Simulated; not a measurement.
# Electron bands of Sn

Sn, cubic, space group Fd3̄m (No. 227); a = 6.467 Å. The bands below were taken from a PBE calculation with spin–orbit coupling by the program (a plane-wave cutoff of 420 eV and 12 × 12 × 12 k-points). Dots are the computed points. Zero is the Fermi level.

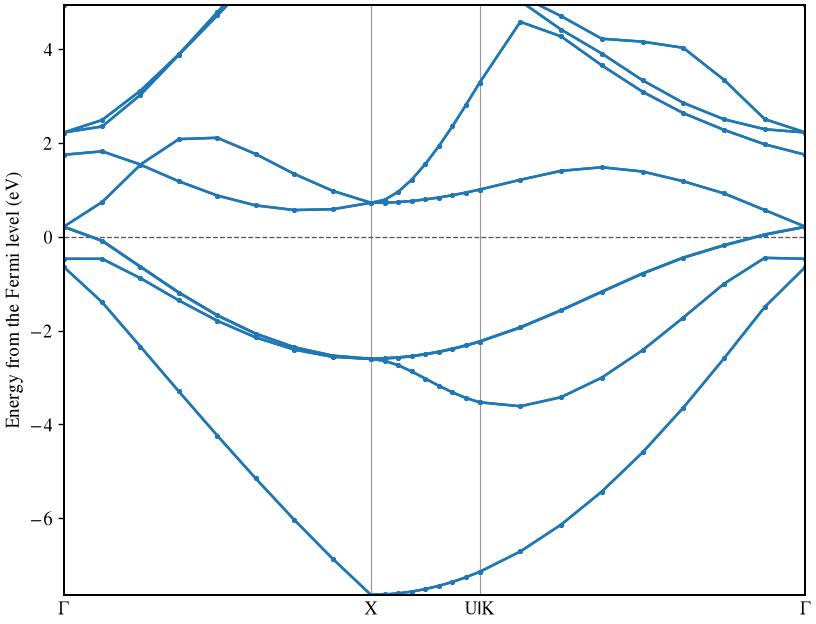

There is no gap: one band passes through the Fermi level on the path, each holding both spins. It runs from −2.60 eV at X to 0.21 eV at Γ.

The run (SCF and bands, PBE, spin-orbit, Sn, 2 atoms, k-mesh 12×12×12, cutoff 420 eV) took 7.9 s on 4 threads of AMD EPYC 9B14 (Zen 4), shared host.
